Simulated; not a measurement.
# C₄H₄O₂: inputs that go wrong

3 inputs were typed for C₄H₄O₂. Each is run as it stands; the log then has to tell whether the result can be used.

Program: an electronic-structure code, Gaussian basis. Level of theory: the settings change from run to run. These are calculated values, not measurements.

### 1 The relaxed structure

The structure was relaxed beforehand with PBE0-D4/def2-TZVP.

SMILES `C=C1CC(=O)O1`, 10 atoms, charge 0, spin multiplicity 1.

Atoms are counted from 1 here; the program's logs count them from 0.

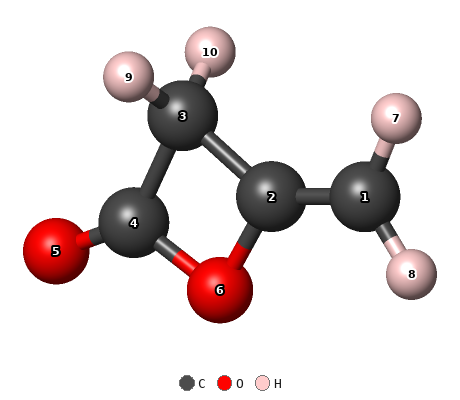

The geometry (carbon dark grey, oxygen red, hydrogen pink); atoms are numbered from 1 in the order of the file.

### 2 Input 1

in.yaml reads:

```yaml
crystal:
  periodic: [false, false, false]
  atoms:
    - {symbol: C, position_ang: [-0.260888, -1.536479, 0.235508]}
    - {symbol: C, position_ang: [-0.271174, -0.623339, 0.348063]}
    - {symbol: C, position_ang: [0.667340, 0.636655, -0.088276]}
    - {symbol: C, position_ang: [-0.249517, 1.587359, -0.569215]}
    - {symbol: O, position_ang: [-0.618122, 2.592052, -0.927685]}
    - {symbol: O, position_ang: [-1.210571, 0.227415, -0.366194]}
    - {symbol: H, position_ang: [0.376331, -2.301375, 0.706351]}
    - {symbol: H, position_ang: [-1.535906, -2.322868, 0.175158]}
    - {symbol: H, position_ang: [1.317346, 0.972809, 1.097754]}
    - {symbol: H, position_ang: [1.729509, 0.412887, -0.876211]}
basis:
  gaussian: {orbitals: def2-TZVP}
total_charge: 1
magnetization: {spin_polarized: true, initial_magnetization: 2}
hamiltonian: {xc: {name: r2SCAN50}, dispersion: d4}
```

The run is started by

```bash
$ dft run in.yaml --threads 4 --pin off --events-out ev --progress --plain --max-ram 10444MiB
```

Output:

```text
Error: a molecule whose nuclei and cores have a total charge of 44 cannot have a net charge of 1 together with 2 unpaired electrons
```

Wall time 0.05 s (4 threads of Arm Neoverse V1, shared host).

What is wrong: The program refused the input. The number of unpaired electrons doesn't fit the electron count. Its coordinates are also moved off the relaxed structure. Cure: make charge and initial_magnetization agree: an even electron count takes an even number of unpaired electrons.

### 3 Input 2

in.yaml reads:

```yaml
crystal:
  periodic: [false, false, false]
  atoms:
    - {symbol: C, position_ang: [-0.282679, -1.614704, 0.254055]}
    - {symbol: C, position_ang: [0.018645, -0.439470, 0.015137]}
    - {symbol: C, position_ang: [0.617896, 0.724612, 0.273902]}
    - {symbol: C, position_ang: [-0.175690, 1.426093, -0.405590]}
    - {symbol: O, position_ang: [0.012795, 2.735161, -0.863216]}
    - {symbol: O, position_ang: [-1.125156, 0.601269, -0.630499]}
    - {symbol: H, position_ang: [0.454339, -2.465589, 0.562690]}
    - {symbol: H, position_ang: [-1.243685, -2.218782, 0.024873]}
    - {symbol: H, position_ang: [0.907954, 1.038129, 1.199892]}
    - {symbol: H, position_ang: [1.647828, 0.572344, -0.255224]}
basis:
  gaussian: {orbitals: cc-pVTZ-DK}
hamiltonian: {xc: {name: wB97M-V}}
scf: {lower_state_search: off}
relax: {f_tol: 0.0001, max_steps: 3}
```

Launched as before.

Output:

```text
Functional definition: wB97M-V
  name "wB97M-V"
  cite "Mardirossian & Head-Gordon, J. Chem. Phys. 144, 214110 (2016) doi:10.1063/1.4952647"
  cite "Becke, J. Chem. Phys. 107, 8554 (1997) doi:10.1063/1.475007"
  cite "Vydrov & Van Voorhis, J. Chem. Phys. 133, 244103 (2010) doi:10.1063/1.3521275"
  # Of w^i u^j: cxij and so on, Table III.
  parameter omega = 0.3/bohr
  parameter cx = 0.15
  parameter cx01 = 1.007
  parameter cx10 = 0.259
  parameter css00 = 0.443
  parameter css04 = -1.437
  parameter css10 = -4.535
  parameter css20 = -3.390
  parameter css43 = 4.278
  parameter cos00 = 1.000
  parameter cos10 = 1.358
  parameter cos20 = 2.924
  parameter cos21 = -8.812
  parameter cos60 = -1.390
  parameter cos61 = 9.142
  parameter b = 6.0
  parameter c = 0.01
  gx(w, u) = 1 - cx + cx01*u + cx10*w
  gss(w, u) = css00 + css04*u^4 + css10*w + css20*w^2 + css43*w^4*u^3
  gos(w, u) = cos00 + cos10*w + (cos20 + cos21*u)*w^2 + (cos60 + cos61*u)*w^6
  exchange = spin_sum(e_x_unif_sr(omega)*gx(b97_w, b97_u_x)) + cx*exact_x_sr(omega) + exact_x_lr(omega)
  correlation = spin_sum(e_c_pw_mod_same_spin*gss(b97_w, b97_u_same))
      + integral(e_c_pw_mod_opposite_spin*gos(b97_w_opposite, b97_u_opposite)) + vv10(b, c)
these checks for a lower state are left out or cut short: stability, starts, cluster_reference, orbital_swaps, neighbouring_geometries, increment
1234 factors; their error is unknown
294 factors; integrals over basis functions are off by at most 1.9e-6 eV
mean field evaluation 1: about -8299.0562 eV, gradient 5.9e1 eV
mean field evaluation 2: about -8297.6569 eV, gradient 7.0e1 eV
mean field evaluation 4: about -8305.6775 eV, gradient 4.0e0 eV
mean field evaluation 8: about -8305.7158 eV, gradient 1.8e-1 eV
mean field evaluation 16: about -8305.6938 eV, gradient 5.6e-4 eV
mean field -8305.69380747 eV, -305.2286176232 hartree, gradient 4.9e-6 eV, S^2 0.000000; 0 other end points of the search recorded, 0 dependent functions left out
the calculation of the forces begins
reference -8305.69384677 eV, -305.2286190674 hartree; 22, 22 occupied and 214, 214 virtual orbitals, 1234 factors
relax step   1: F+E_penalty+E_count = -8305.69380747 eV  Δ(F+E_penalty+E_count) = +0.000e0 eV  max|allowed force component| = 1.674e1 eV/Å  Δτ_max = 0.0000 Å  (20 SCF iters, accepted)
these checks for a lower state are left out or cut short: stability, starts, cluster_reference, orbital_swaps, neighbouring_geometries, increment
1234 factors; their error is unknown
294 factors; integrals over basis functions are off by at most 1.7e-6 eV
mean field evaluation 32: about -8309.2495 eV, gradient 1.4e-6 eV
mean field -8309.24948040 eV, -305.3592861931 hartree, gradient 6.4e-6 eV, S^2 0.000000; 0 other end points of the search recorded, 0 dependent functions left out
the calculation of the forces begins
reference -8309.24951986 eV, -305.3592876434 hartree; 22, 22 occupied and 214, 214 virtual orbitals, 1234 factors
relax step   2: F+E_penalty+E_count = -8309.24948040 eV  Δ(F+E_penalty+E_count) = -3.556e0 eV  max|allowed force component| = 8.257e0 eV/Å  Δτ_max = 0.1967 Å  (32 SCF iters, accepted)
these checks for a lower state are left out or cut short: stability, starts, cluster_reference, orbital_swaps, neighbouring_geometries, increment
1234 factors; their error is unknown
294 factors; integrals over basis functions are off by at most 1.3e-6 eV
mean field -8310.20388820 eV, -305.3943600327 hartree, gradient 5.4e-6 eV, S^2 0.000000; 0 other end points of the search recorded, 0 dependent functions left out
the calculation of the forces begins
reference -8310.20392769 eV, -305.3943614841 hartree; 22, 22 occupied and 214, 214 virtual orbitals, 1234 factors
relax step   3: F+E_penalty+E_count = -8310.20388820 eV  Δ(F+E_penalty+E_count) = -9.544e-1 eV  max|allowed force component| = 7.777e0 eV/Å  Δτ_max = 0.1984 Å  (28 SCF iters, accepted)
Error: geometry relaxation did not converge after 3 steps: max|allowed force component| = 7.78e0 eV/Å (threshold 1.0e-4). Raise `relax.max_steps` over both its present limit and 3, loosen `relax.f_tol`, or start from a geometry closer to equilibrium. Where this run's directory can be resumed (`checkpoint.write`), a resume goes on for up to `relax.max_steps` more
```

Run time: 22 s. Hardware: 4 threads of Arm Neoverse V1, shared host; peak memory 0.76 GiB.

Diagnosis: It stopped unconverged. The relaxation is allowed too few steps for its threshold. The start was also shaken off the relaxed geometry, so there is far to go. Its coordinates are also moved off the relaxed structure. Cure: raise relax.max_steps.

### 4 Input 3

in.yaml reads:

```yaml
crystal:
  periodic: [false, false, false]
  atoms:
    - {symbol: C, position_ang: [-0.423361, -1.698887, 0.330920]}
    - {symbol: C, position_ang: [-0.251707, -0.429088, 0.037286]}
    - {symbol: C, position_ang: [0.810525, 0.627708, 0.086283]}
    - {symbol: C, position_ang: [-0.293490, 1.489738, -0.502449]}
    - {symbol: O, position_ang: [-0.471458, 2.597752, -0.863058]}
    - {symbol: O, position_ang: [-1.202140, 0.444384, -0.505195]}
    - {symbol: H, position_ang: [0.393647, -2.270118, 0.748593]}
    - {symbol: H, position_ang: [-1.373876, -2.186984, 0.161998]}
    - {symbol: H, position_ang: [1.143206, 0.938737, 1.076719]}
    - {symbol: H, position_ang: [1.668654, 0.486770, -0.571085]}
basis:
  gaussian: {orbitals: def2-TZVPP, final_grid: {core_spheres: 1, valence_spheres: 1, degree: 5}}
hamiltonian: {xc: {name: PBE}}
accuracy: high
output: {forces: true}
```

The command is unchanged.

Output (excerpt; [...] marks lines left out):

```text
Functional definition: PBE
  name "PBE"
  cite "Perdew, Burke & Ernzerhof, Phys. Rev. Lett. 77, 3865 (1996) doi:10.1103/PhysRevLett.77.3865"
  parent pbe
[...]
4239 factors; integrals over basis functions are off by at most 3.9e-8 eV
[...]
mean field -8279.92652094 eV, -304.2816873087 hartree, gradient 6.1e-8 eV, S^2 0.000000; 0 other end points of the search recorded, 0 dependent functions left out
[...]
reference -8279.92654582 eV, -304.2816882230 hartree; 22, 22 occupied and 220, 220 virtual orbitals, 4239 factors
Total energy: -8279.92654582 eV, -304.2816882230 hartree
Atom 0 at    -0.423361    -1.698887     0.330920 Å, force     0.500771    12.483257    -3.262745 eV/Å
Atom 1 at    -0.251707    -0.429088     0.037286 Å, force     5.744975    -6.372543     3.584971 eV/Å
Atom 2 at     0.810525     0.627708     0.086283 Å, force   -10.558210    -2.194140    -2.770730 eV/Å
Atom 3 at    -0.293490     1.489738    -0.502449 Å, force     1.554367     9.357761    -2.063757 eV/Å
Atom 4 at    -0.471458     2.597752    -0.863058 Å, force     3.807155   -21.935816     7.229531 eV/Å
Atom 5 at    -1.202140     0.444384    -0.505195 Å, force     7.875880     0.769009     2.297304 eV/Å
Atom 6 at     0.393647    -2.270118     0.748593 Å, force    -5.904776     5.253151    -3.325493 eV/Å
Atom 7 at    -1.373876    -2.186984     0.161998 Å, force     7.022058     3.719118     1.217417 eV/Å
Atom 8 at     1.143206     0.938737     1.076719 Å, force    -3.030770    -2.252318    -7.696687 eV/Å
Atom 9 at     1.668654     0.486770    -0.571085 Å, force    -7.011449     1.172522     4.790188 eV/Å
Dipole moment:     0.505307    -0.522010     0.304453 e Å
```

It took 15 s on 4 threads of Arm Neoverse V1, shared host; peak memory 1.5 GiB.

Diagnosis: The run converged, but a converged run isn't a right one. The integration grid is far too coarse. Its energy carries the error of the grid. Cure: drop final_grid and take the default grid.

### 5 Summary

```tsv
input	level	ended	cause	time
1	r2SCAN50/def2-TZVP	refused	the number of unpaired electrons doesn't fit the electron count	0.05 s
2	wB97M-V/cc-pVTZ-DK	not converged	the relaxation is allowed too few steps for its threshold	22 s
3	PBE/def2-TZVPP	converged	the integration grid is far too coarse	15 s
```

**Reading.** 1 refused, 1 not converged, 1 converged. A refusal costs no computing time. The dangerous case is the input that converges on a wrong geometry, charge, spin, basis or grid: often only a look at the input shows it.
